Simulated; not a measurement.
## CF2: single-point calculation

- system: CF2
- method: RKS wB97M-V/def2-TZVPP

The geometry comes from this level: PBE0-D4/def2-TZVP.

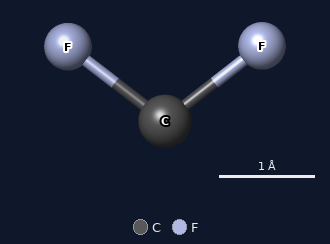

The structure (ball-and-stick view, seen on its broad side).

### Input file
```yaml
crystal:
  periodic: [false, false, false]
  atoms:
    - {symbol: C, position_ang: [-0.520400, 0.034555, -1.398141]}
    - {symbol: F, position_ang: [0.238646, 0.975385, -1.865404]}
    - {symbol: F, position_ang: [0.005614, -1.064052, -1.840877]}
basis:
  gaussian: {orbitals: def2-TZVPP}
hamiltonian: {xc: {name: wB97M-V}}
```

Run as:
```bash
dft run in.yaml --threads 4 --pin off --events-out ev --progress --plain --max-ram 9574MiB
```

### What the program printed
```
Functional definition: wB97M-V
  name "wB97M-V"
  cite "Mardirossian & Head-Gordon, J. Chem. Phys. 144, 214110 (2016) doi:10.1063/1.4952647"
  cite "Becke, J. Chem. Phys. 107, 8554 (1997) doi:10.1063/1.475007"
  cite "Vydrov & Van Voorhis, J. Chem. Phys. 133, 244103 (2010) doi:10.1063/1.3521275"
  # Of w^i u^j: cxij and so on, Table III.
  parameter omega = 0.3/bohr
  parameter cx = 0.15
  parameter cx01 = 1.007
  parameter cx10 = 0.259
  parameter css00 = 0.443
  parameter css04 = -1.437
  parameter css10 = -4.535
  parameter css20 = -3.390
  parameter css43 = 4.278
  parameter cos00 = 1.000
  parameter cos10 = 1.358
  parameter cos20 = 2.924
  parameter cos21 = -8.812
  parameter cos60 = -1.390
  parameter cos61 = 9.142
  parameter b = 6.0
  parameter c = 0.01
  gx(w, u) = 1 - cx + cx01*u + cx10*w
  gss(w, u) = css00 + css04*u^4 + css10*w + css20*w^2 + css43*w^4*u^3
  gos(w, u) = cos00 + cos10*w + (cos20 + cos21*u)*w^2 + (cos60 + cos61*u)*w^6
  exchange = spin_sum(e_x_unif_sr(omega)*gx(b97_w, b97_u_x)) + cx*exact_x_sr(omega) + exact_x_lr(omega)
  correlation = spin_sum(e_c_pw_mod_same_spin*gss(b97_w, b97_u_same))
      + integral(e_c_pw_mod_opposite_spin*gos(b97_w_opposite, b97_u_opposite)) + vv10(b, c)
492 factors; their error is unknown
93 factors; integrals over basis functions are off by at most 6.4e-6 eV
mean field evaluation 1: about -6468.3240 eV, gradient 3.0e1 eV
mean field evaluation 2: about -6468.2161 eV, gradient 3.3e1 eV
mean field evaluation 4: about -6469.5997 eV, gradient 4.5e-1 eV
mean field evaluation 8: about -6469.6136 eV, gradient 8.1e-3 eV
mean field evaluation 16: about -6469.6136 eV, gradient 6.6e-6 eV
mean field -6469.61358612 eV, -237.7539140281 hartree, gradient 6.6e-6 eV, S^2 0.000000; 0 other end points of the search recorded, 0 dependent functions left out
reference -6469.61360985 eV, -237.7539149004 hartree; 12, 12 occupied and 81, 81 virtual orbitals, 492 factors
Total energy: -6469.61360985 eV, -237.7539149004 hartree
```

### Key numbers

| quantity | value |
| --- | --- |
| outcome | converged |
| total energy | −6469.6136 eV |
| SCF solution under orbital rotations | stable |
| hardware | 4 threads of Arm Neoverse V1, 23 GiB of memory available, shared host |
| wall time | 1 s (CPU time 3.4 s) |
| peak memory | 0.39 GiB |
